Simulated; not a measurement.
# BP: band edges against volume, part 2 of 3

Aim: follow the gap, extrema and masses of BP with volume.

DFT LDA, scalar-relativistic, plane waves, PAW.

So far, gap (eV): step 5 (effective masses, V/V0 1.06) 1.25.

### Step 6. Another volume, V/V0 1.03

The next volume of the series.

The cell differs from the one that the last finished run ended in (a 3.272 → 3.241 Å, b 3.272 → 3.241 Å, c 3.272 → 3.241 Å).

The input, input.yaml:

```yaml
crystal:
  lattice:
    - [0.0, 2.2914668077, 2.2914668077]
    - [2.2914668077, 0.0, 2.2914668077]
    - [2.2914668077, 2.2914668077, 0.0]
  atoms:
    - { symbol: B, position: [0.0, 0.0, 0.0] }
    - { symbol: P, position: [0.75, 0.75, 0.75] }
kpoints:
  mp_grid: { grid: [10, 10, 10] }
hamiltonian:
  xc: lda
scf:
  occupations: { method: gaussian, width: 0.02 }
output:
  forces: true
  stress: true
  eigenvalues: true
```

Run with:

```console
> dft run input.yaml --threads 4 --pin off --max-ram 8192MiB --backend cpu --events-out ev --progress --plain --runs-dir out
```

Numbers of over 12 decimals in the logs are rounded to 6 here.

Output:

```text
[...]
Crystal: 2 atoms, lattice volume = 24.064 Å³
Basis set: ecut = 420 eV, 459 PW (Γ)
Bands: 8, of which v1, the nominal top of the filled ones, is band 4 counted from 1 (3 counted from 0)
Symmetry: 24 space group operations
[...]
k-points: 47 of 1000 (time reversal used)
[...]
Free energy (F): -876.592944 eV
[...]
Internal energy: -876.592944 eV  (E = F + TS)
E sigma→0 (E₀):  -876.592944 eV
Fermi energy:    9.268929 eV
[...]
--- Stress (GPa, compression-positive) ---
       -9.566297       0.000000      -0.000000
        0.000000      -9.566297       0.000000
       -0.000000       0.000000      -9.566297
  P = ⅓ Tr σ = -9.5663 GPa (-95.663 kbar)
--- Band table (eV; the first three rows and the last of 47) ---
[...]
[key lines of the parts left out:]
SCF converged after 6 iterations
```

It took 0.37 s on 4 threads of Arm Neoverse V2, shared host; peak memory 0.26 GiB; 1 s of CPU time.

The run ends at a pressure of -9.57 GPa.

### Step 7. Bands over the whole zone, band mesh 18×18×18, V/V0 1.03

input.yaml, the sections that differ from step 6:

```yaml
kpoints:
  mp_grid: { grid: [10, 10, 10] }
  band_path:
    path:
      - [[0.0, 0.0, 0.0], [-0.5, -0.5, 0.0], [-0.375, -0.375, 0.25]]
      - [[-0.375, 0.0, 0.375], [0.0, 0.0, 0.0], [0.0, 0.0, 0.5], [-0.5, -0.25, 0.25], [-0.5, -0.5, 0.0]]
    npoints: 8
scf:
  occupations: { method: gaussian, width: 0.01 }
  n_extra_bands: 8
output:
  eigenvalues: true
  boltztrap: { nscf_kmesh: [18, 18, 18] }
checkpoint:
  read: start.run
  write: ck
  compress: false
  write_wavefunctions: false
  write_every: 100000
# crystal, hamiltonian: as in step 6
```

Output:

```text
[...]
Crystal: 2 atoms, lattice volume = 24.064 Å³
Basis set: ecut = 420 eV, 459 PW (Γ)
Bands: 12, of which v1, the nominal top of the filled ones, is band 4 counted from 1 (3 counted from 0)
Symmetry: 24 space group operations
[...]
k-points: 47 of 1000 (time reversal used)
[...]
Fermi energy:    9.269017 eV
[...]
--- Band table (eV; the first three rows and the last of 47) ---
  k-point 0: bands = [-6.4787, 8.6587, 8.6587, 8.6587, 11.9912, 11.9912, 11.9912, 15.5636, ... 4 higher]
  k-point 1: bands = [-6.3032, 7.3873, 8.3728, 8.3728, 12.3832, 12.3848, 12.3848, 16.1048, ... 4 higher]
  k-point 2: bands = [-5.7838, 5.0994, 7.8293, 7.8293, 12.5272, 13.0851, 13.0851, 17.3071, ... 4 higher]
  k-point 46: bands = [-1.5763, 0.7734, 3.2787, 3.4432, 13.1880, 13.8946, 16.6796, 17.0500, ... 4 higher]
[key lines of the parts left out:]
SCF converged after 3 iterations
Free energy (F): -876.592944 eV
```

Elapsed: 1.3 s, on 4 threads; peak memory 0.27 GiB.

### Step 8. Curvature at the band edges, V/V0 1.03

input.yaml, the sections that differ from step 7:

```yaml
kpoints:
  mp_grid: { grid: [10, 10, 10] }
output:
  eigenvalues: true
  eigenstates:
    kpoints:
      - [0.0, 0.409726111, 0.409726111]
      - [0.0, 0.412643697, 0.412643697]
      - [0.002917586, 0.409726111, 0.412643697]
      - [0.002917586, 0.412643697, 0.409726111]
      - [0.002063045, 0.411789156, 0.413852201]
      - [-0.002063045, 0.411789156, 0.409726111]
      - [0.002063045, 0.413852201, 0.411789156]
      - [-0.002063045, 0.409726111, 0.411789156]
      [... 98 more points cut here ...]
# crystal, hamiltonian, scf, checkpoint: as in step 7
```

Output:

```text
[...]
Crystal: 2 atoms, lattice volume = 24.064 Å³
Basis set: ecut = 420 eV, 459 PW (Γ)
Bands: 12, of which v1, the nominal top of the filled ones, is band 4 counted from 1 (3 counted from 0)
Symmetry: 24 space group operations
[...]
k-points: 47 of 1000 (time reversal used)
[...]
Fermi energy:    9.269017 eV
[...]
--- Band table (eV; the first three rows and the last of 47) ---
  k-point 0: bands = [-6.4787, 8.6587, 8.6587, 8.6587, 11.9912, 11.9912, 11.9912, 15.5636, ... 4 higher]
  k-point 1: bands = [-6.3032, 7.3873, 8.3728, 8.3728, 12.3832, 12.3848, 12.3848, 16.1048, ... 4 higher]
  k-point 2: bands = [-5.7838, 5.0994, 7.8293, 7.8293, 12.5272, 13.0851, 13.0851, 17.3071, ... 4 higher]
  k-point 46: bands = [-1.5763, 0.7734, 3.2787, 3.4432, 13.1880, 13.8946, 16.6796, 17.0500, ... 4 higher]
[key lines of the parts left out:]
SCF converged after 3 iterations
Free energy (F): -876.592944 eV
```

Wall time 0.85 s (4 threads); peak memory 0.27 GiB.

At V/V0 = 1.03 the gap is 1.22 eV, from Γ to Γ–X at 0.82, against 1.25 eV (Γ to Γ–X at 0.81) at 1.06.

### Step 9. Another volume, V/V0 0.97

The next volume of the series.

The cell differs from the one that the last finished run ended in (a 3.241 → 3.176 Å, b 3.241 → 3.176 Å, c 3.241 → 3.176 Å).

The input, input.yaml:

```yaml
crystal:
  lattice:
    - [0.0, 2.246079241, 2.246079241]
    - [2.246079241, 0.0, 2.246079241]
    - [2.246079241, 2.246079241, 0.0]
  atoms:
    - { symbol: B, position: [0.0, 0.0, 0.0] }
    - { symbol: P, position: [0.75, 0.75, 0.75] }
kpoints:
  mp_grid: { grid: [10, 10, 10] }
hamiltonian:
  xc: lda
scf:
  occupations: { method: gaussian, width: 0.02 }
output:
  forces: true
  stress: true
  eigenvalues: true
```

Output:

```text
[...]
Crystal: 2 atoms, lattice volume = 22.662 Å³
Basis set: ecut = 420 eV, 459 PW (Γ)
Bands: 8, of which v1, the nominal top of the filled ones, is band 4 counted from 1 (3 counted from 0)
Symmetry: 24 space group operations
[...]
k-points: 47 of 1000 (time reversal used)
[...]
Free energy (F): -876.637635 eV
[...]
Internal energy: -876.637635 eV  (E = F + TS)
E sigma→0 (E₀):  -876.637635 eV
Fermi energy:    10.049069 eV
[...]
--- Stress (GPa, compression-positive) ---
       -0.196348       0.000000      -0.000000
        0.000000      -0.196348       0.000000
        0.000000       0.000000      -0.196348
  P = ⅓ Tr σ = -0.1963 GPa (-1.963 kbar)
--- Band table (eV; the first three rows and the last of 47) ---
[...]
[key lines of the parts left out:]
SCF converged after 6 iterations
```

Elapsed: 0.36 s, on 4 threads; peak memory 0.26 GiB; 1 s of CPU time.

The run ends at a pressure of -0.20 GPa.

### Step 10. Bands over the whole zone, band mesh 18×18×18, V/V0 0.97

input.yaml, the sections that differ from step 9:

```yaml
kpoints:
  mp_grid: { grid: [10, 10, 10] }
  band_path:
    path:
      - [[0.0, 0.0, 0.0], [-0.5, -0.5, 0.0], [-0.375, -0.375, 0.25]]
      - [[-0.375, 0.0, 0.375], [0.0, 0.0, 0.0], [0.0, 0.0, 0.5], [-0.5, -0.25, 0.25], [-0.5, -0.5, 0.0]]
    npoints: 8
scf:
  occupations: { method: gaussian, width: 0.01 }
  n_extra_bands: 8
output:
  eigenvalues: true
  boltztrap: { nscf_kmesh: [18, 18, 18] }
checkpoint:
  read: start.run
  write: ck
  compress: false
  write_wavefunctions: false
  write_every: 100000
# crystal, hamiltonian: as in step 9
```

Output:

```text
[...]
Crystal: 2 atoms, lattice volume = 22.662 Å³
Basis set: ecut = 420 eV, 459 PW (Γ)
Bands: 12, of which v1, the nominal top of the filled ones, is band 4 counted from 1 (3 counted from 0)
Symmetry: 24 space group operations
[...]
k-points: 47 of 1000 (time reversal used)
[...]
Fermi energy:    10.049138 eV
[...]
--- Band table (eV; the first three rows and the last of 47) ---
  k-point 0: bands = [-6.1931, 9.4731, 9.4731, 9.4731, 12.8982, 12.8982, 12.8982, 17.2918, ... 4 higher]
  k-point 1: bands = [-6.0087, 8.1611, 9.1726, 9.1726, 13.3135, 13.3135, 13.3503, 17.7697, ... 4 higher]
  k-point 2: bands = [-5.4622, 5.7851, 8.6040, 8.6040, 13.5992, 14.0365, 14.0365, 18.7930, ... 4 higher]
  k-point 46: bands = [-0.9344, 1.3348, 3.7681, 3.9263, 14.0124, 14.8631, 17.8383, 18.2322, ... 4 higher]
[key lines of the parts left out:]
SCF converged after 3 iterations
Free energy (F): -876.637635 eV
```

It took 1.2 s on 4 threads; peak memory 0.26 GiB; 4.3 s of CPU time.

### Step 11. Effective masses, V/V0 0.97

input.yaml, the sections that differ from step 10:

```yaml
kpoints:
  mp_grid: { grid: [10, 10, 10] }
output:
  eigenvalues: true
  eigenstates:
    kpoints:
      - [0.0, 0.415958778, 0.415958778]
      - [0.0, 0.418818575, 0.418818575]
      - [0.002859797, 0.415958778, 0.418818575]
      - [0.002859797, 0.418818575, 0.415958778]
      - [0.002022182, 0.41798096, 0.420003142]
      - [-0.002022182, 0.41798096, 0.415958778]
      - [0.002022182, 0.420003142, 0.41798096]
      - [-0.002022182, 0.415958778, 0.41798096]
      [... 98 more points cut here ...]
# crystal, hamiltonian, scf, checkpoint: as in step 10
```

Output:

```text
[...]
Crystal: 2 atoms, lattice volume = 22.662 Å³
Basis set: ecut = 420 eV, 459 PW (Γ)
Bands: 12, of which v1, the nominal top of the filled ones, is band 4 counted from 1 (3 counted from 0)
Symmetry: 24 space group operations
[...]
k-points: 47 of 1000 (time reversal used)
[...]
Fermi energy:    10.049138 eV
[...]
--- Band table (eV; the first three rows and the last of 47) ---
  k-point 0: bands = [-6.1931, 9.4731, 9.4731, 9.4731, 12.8982, 12.8982, 12.8982, 17.2918, ... 4 higher]
  k-point 1: bands = [-6.0087, 8.1611, 9.1726, 9.1726, 13.3135, 13.3135, 13.3503, 17.7697, ... 4 higher]
  k-point 2: bands = [-5.4622, 5.7851, 8.6040, 8.6040, 13.5992, 14.0365, 14.0365, 18.7930, ... 4 higher]
  k-point 46: bands = [-0.9344, 1.3348, 3.7681, 3.9263, 14.0124, 14.8631, 17.8383, 18.2322, ... 4 higher]
[key lines of the parts left out:]
SCF converged after 3 iterations
Free energy (F): -876.637635 eV
```

Wall time 0.84 s (4 threads); peak memory 0.27 GiB; 2.8 s of CPU time.

Principal masses from central differences at 0.008 and 0.03 1/Å; none where several bands meet, where no mass tensor could be fitted or where the gap at the point is too small for a parabola. Band extrema:

| band | point | k1 | k2 | k3 | valleys in the zone | degeneracy | E - E_VBM (eV) | direct gap there (eV) | m1 (m_e) | m2 (m_e) | m3 (m_e) | DOS mass of one valley (m_e) | conductivity mass (m_e) | non-parabolicity (1/eV) |
| --- | --- | --- | --- | --- | --- | --- | --- | --- | --- | --- | --- | --- | --- | --- |
| conduction | Γ-X 0.83 | 0 | 0.416 | 0.416 | 6 | 1 | 1.146 | 5.196 | 0.224 | 0.224 | 1.27 | 0.399 | 0.309 | - |
| valence | Γ | 0 | 0 | 0 | 1 | 3 | 0 | 3.425 | - | - | - | - | - | - |

At V/V0 = 0.97 the gap is 1.15 eV, from Γ to Γ–X at 0.83, against 1.22 eV (Γ to Γ–X at 0.82) at 1.03.

### Step 12. Another volume, V/V0 0.94

The next volume of the series.

The cell differs from the one that the last finished run ended in (a 3.176 → 3.143 Å, b 3.176 → 3.143 Å, c 3.176 → 3.143 Å).

The input, input.yaml:

```yaml
crystal:
  lattice:
    - [0.0, 2.2226808807, 2.2226808807]
    - [2.2226808807, 0.0, 2.2226808807]
    - [2.2226808807, 2.2226808807, 0.0]
  atoms:
    - { symbol: B, position: [0.0, 0.0, 0.0] }
    - { symbol: P, position: [0.75, 0.75, 0.75] }
kpoints:
  mp_grid: { grid: [10, 10, 10] }
hamiltonian:
  xc: lda
scf:
  occupations: { method: gaussian, width: 0.02 }
output:
  forces: true
  stress: true
  eigenvalues: true
```

Output:

```text
[...]
Crystal: 2 atoms, lattice volume = 21.961 Å³
Basis set: ecut = 420 eV, 411 PW (Γ)
Bands: 8, of which v1, the nominal top of the filled ones, is band 4 counted from 1 (3 counted from 0)
Symmetry: 24 space group operations
[...]
k-points: 47 of 1000 (time reversal used)
[...]
Free energy (F): -876.626082 eV
[...]
Internal energy: -876.626082 eV  (E = F + TS)
E sigma→0 (E₀):  -876.626082 eV
Fermi energy:    10.471230 eV
[...]
--- Stress (GPa, compression-positive) ---
        5.631056       0.000000      -0.000000
        0.000000       5.631056       0.000000
       -0.000000       0.000000       5.631056
  P = ⅓ Tr σ = 5.6311 GPa (56.311 kbar)
--- Band table (eV; the first three rows and the last of 47) ---
[...]
[key lines of the parts left out:]
SCF converged after 6 iterations
```

Run time: 0.35 s. Hardware: 4 threads; peak memory 0.26 GiB.

The run ends at a pressure of 5.63 GPa.

### Step 13. Bands over the whole zone, band mesh 18×18×18, V/V0 0.94

input.yaml, the sections that differ from step 12:

```yaml
kpoints:
  mp_grid: { grid: [10, 10, 10] }
  band_path:
    path:
      - [[0.0, 0.0, 0.0], [-0.5, -0.5, 0.0], [-0.375, -0.375, 0.25]]
      - [[-0.375, 0.0, 0.375], [0.0, 0.0, 0.0], [0.0, 0.0, 0.5], [-0.5, -0.25, 0.25], [-0.5, -0.5, 0.0]]
    npoints: 8
scf:
  occupations: { method: gaussian, width: 0.01 }
  n_extra_bands: 8
output:
  eigenvalues: true
  boltztrap: { nscf_kmesh: [18, 18, 18] }
checkpoint:
  read: start.run
  write: ck
  compress: false
  write_wavefunctions: false
  write_every: 100000
# crystal, hamiltonian: as in step 12
```

Output:

```text
[...]
Crystal: 2 atoms, lattice volume = 21.961 Å³
Basis set: ecut = 420 eV, 411 PW (Γ)
Bands: 12, of which v1, the nominal top of the filled ones, is band 4 counted from 1 (3 counted from 0)
Symmetry: 24 space group operations
[...]
k-points: 47 of 1000 (time reversal used)
[...]
Fermi energy:    10.471319 eV
[...]
--- Band table (eV; the first three rows and the last of 47) ---
  k-point 0: bands = [-6.0371, 9.9142, 9.9142, 9.9142, 13.3932, 13.3932, 13.3932, 18.2245, ... 4 higher]
  k-point 1: bands = [-5.8480, 8.5787, 9.6056, 9.6056, 13.8194, 13.8194, 13.8745, 18.6663, ... 4 higher]
  k-point 2: bands = [-5.2871, 6.1563, 9.0244, 9.0244, 14.1767, 14.5533, 14.5533, 19.5837, ... 4 higher]
  k-point 46: bands = [-0.5858, 1.6412, 4.0345, 4.1884, 14.4551, 15.3854, 18.4617, 18.8719, ... 4 higher]
[key lines of the parts left out:]
SCF converged after 3 iterations
Free energy (F): -876.626082 eV
```

The job ended after 1.2 s (4 threads; peak memory 0.26 GiB; 4.3 s of CPU time).

The electronic bands at the labelled points (eV, zero at the Fermi level of the run; v1 is the highest filled band, c1 the lowest empty one):

| point | v3 | v2 | v1 | c1 | c2 | c3 |
| --- | --- | --- | --- | --- | --- | --- |
| Γ | -0.56 | -0.56 | -0.56 | 2.92 | 2.92 | 2.92 |
| X | -9.36 | -4.88 | -4.88 | 0.63 | 0.94 | 11.95 |
| U | -8.90 | -7.20 | -4.24 | 1.47 | 5.50 | 9.47 |
| jump to K | -8.90 | -7.20 | -4.24 | 1.47 | 5.50 | 9.47 |
| Γ | -0.56 | -0.56 | -0.56 | 2.92 | 2.92 | 2.92 |
| L | -10.02 | -2.38 | -2.38 | 3.58 | 4.16 | 4.16 |
| W | -8.74 | -6.60 | -6.41 | 4.67 | 6.24 | 6.98 |
| X | -9.36 | -4.88 | -4.88 | 0.63 | 0.94 | 11.95 |

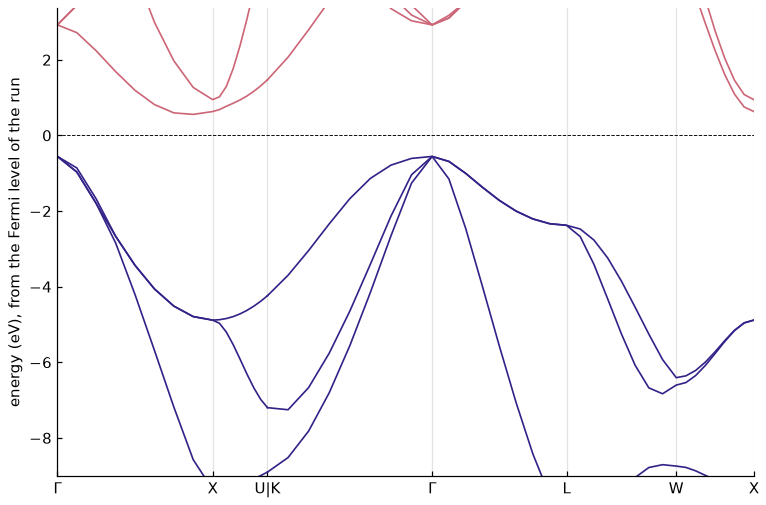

Electronic bands along the path; lines of filled and empty bands in two colours.

The path shows an indirect gap of 1.11 eV (valence top at Γ, conduction bottom between Γ and X). The least direct gap is 3.48 eV.

### Step 14. Curvature at the band edges, V/V0 0.94

input.yaml, the sections that differ from step 13:

```yaml
kpoints:
  mp_grid: { grid: [10, 10, 10] }
output:
  eigenvalues: true
  eigenstates:
    kpoints:
      - [0.0, 0.420022036, 0.420022036]
      - [0.0, 0.422852041, 0.422852041]
      - [0.002830005, 0.420022036, 0.422852041]
      - [0.002830005, 0.422852041, 0.420022036]
      - [0.002001116, 0.422023152, 0.424024268]
      - [-0.002001116, 0.422023152, 0.420022036]
      - [0.002001116, 0.424024268, 0.422023152]
      - [-0.002001116, 0.420022036, 0.422023152]
      [... 98 more points cut here ...]
# crystal, hamiltonian, scf, checkpoint: as in step 13
```

Output:

```text
[...]
Crystal: 2 atoms, lattice volume = 21.961 Å³
Basis set: ecut = 420 eV, 411 PW (Γ)
Bands: 12, of which v1, the nominal top of the filled ones, is band 4 counted from 1 (3 counted from 0)
Symmetry: 24 space group operations
[...]
k-points: 47 of 1000 (time reversal used)
[...]
Fermi energy:    10.471319 eV
[...]
--- Band table (eV; the first three rows and the last of 47) ---
  k-point 0: bands = [-6.0371, 9.9142, 9.9142, 9.9142, 13.3932, 13.3932, 13.3932, 18.2245, ... 4 higher]
  k-point 1: bands = [-5.8480, 8.5787, 9.6056, 9.6056, 13.8194, 13.8194, 13.8745, 18.6663, ... 4 higher]
  k-point 2: bands = [-5.2871, 6.1563, 9.0244, 9.0244, 14.1767, 14.5533, 14.5533, 19.5837, ... 4 higher]
  k-point 46: bands = [-0.5858, 1.6412, 4.0345, 4.1884, 14.4551, 15.3854, 18.4617, 18.8719, ... 4 higher]
[key lines of the parts left out:]
SCF converged after 3 iterations
Free energy (F): -876.626082 eV
```

It took 0.83 s on 4 threads; peak memory 0.26 GiB; 2.8 s of CPU time.

Principal masses from central differences at 0.008 and 0.03 1/Å; none where several bands meet, where no mass tensor could be fitted or where the gap at the point is too small for a parabola. Band extrema:

| band | point | k1 | k2 | k3 | valleys in the zone | degeneracy | E - E_VBM (eV) | direct gap there (eV) | m1 (m_e) | m2 (m_e) | m3 (m_e) | DOS mass of one valley (m_e) | conductivity mass (m_e) | non-parabolicity (1/eV) |
| --- | --- | --- | --- | --- | --- | --- | --- | --- | --- | --- | --- | --- | --- | --- |
| conduction | Γ-X 0.84 | 0 | 0.42 | 0.42 | 6 | 1 | 1.105 | 5.281 | 0.224 | 0.224 | 1.32 | 0.405 | 0.309 | - |
| valence | Γ | 0 | 0 | 0 | 1 | 3 | 0 | 3.479 | - | - | - | - | - | - |

At V/V0 = 0.94 the gap is 1.11 eV, from Γ to Γ–X at 0.84, against 1.15 eV (Γ to Γ–X at 0.83) at 0.97.

### Step 15. Another volume, V/V0 0.9

The next volume of the series.

The cell differs from the one that the last finished run ended in (a 3.143 → 3.098 Å, b 3.143 → 3.098 Å, c 3.143 → 3.098 Å).

The input, input.yaml:

```yaml
crystal:
  lattice:
    - [0.0, 2.1906954137, 2.1906954137]
    - [2.1906954137, 0.0, 2.1906954137]
    - [2.1906954137, 2.1906954137, 0.0]
  atoms:
    - { symbol: B, position: [0.0, 0.0, 0.0] }
    - { symbol: P, position: [0.75, 0.75, 0.75] }
kpoints:
  mp_grid: { grid: [10, 10, 10] }
hamiltonian:
  xc: lda
scf:
  occupations: { method: gaussian, width: 0.02 }
output:
  forces: true
  stress: true
  eigenvalues: true
```

Output:

```text
[...]
Crystal: 2 atoms, lattice volume = 21.027 Å³
Basis set: ecut = 420 eV, 411 PW (Γ)
Bands: 8, of which v1, the nominal top of the filled ones, is band 4 counted from 1 (3 counted from 0)
Symmetry: 24 space group operations
[...]
k-points: 47 of 1000 (time reversal used)
[...]
Free energy (F): -876.567162 eV
[...]
Internal energy: -876.567162 eV  (E = F + TS)
E sigma→0 (E₀):  -876.567162 eV
Fermi energy:    11.070388 eV
[...]
--- Stress (GPa, compression-positive) ---
       14.873461       0.000000      -0.000000
        0.000000      14.873461       0.000000
       -0.000000       0.000000      14.873461
  P = ⅓ Tr σ = 14.8735 GPa (148.735 kbar)
--- Band table (eV; the first three rows and the last of 47) ---
[...]
[key lines of the parts left out:]
SCF converged after 6 iterations
```

It took 0.35 s on 4 threads; peak memory 0.26 GiB; 0.97 s of CPU time.

The run ends at a pressure of 14.87 GPa.

[end of part 2 of 3]

[Launcher and loader lines and one remark on files are left out of these logs.]

[Logs are printed without paths, hosts, clocks, repeated set-up lines and the standing remarks that a program may print on its own settings, such as how far it seeks lower states.]

[Hosts, paths, dates, database ids (printed as entryN), source tags and the programs' standing remarks are cut or masked in the printed files.]
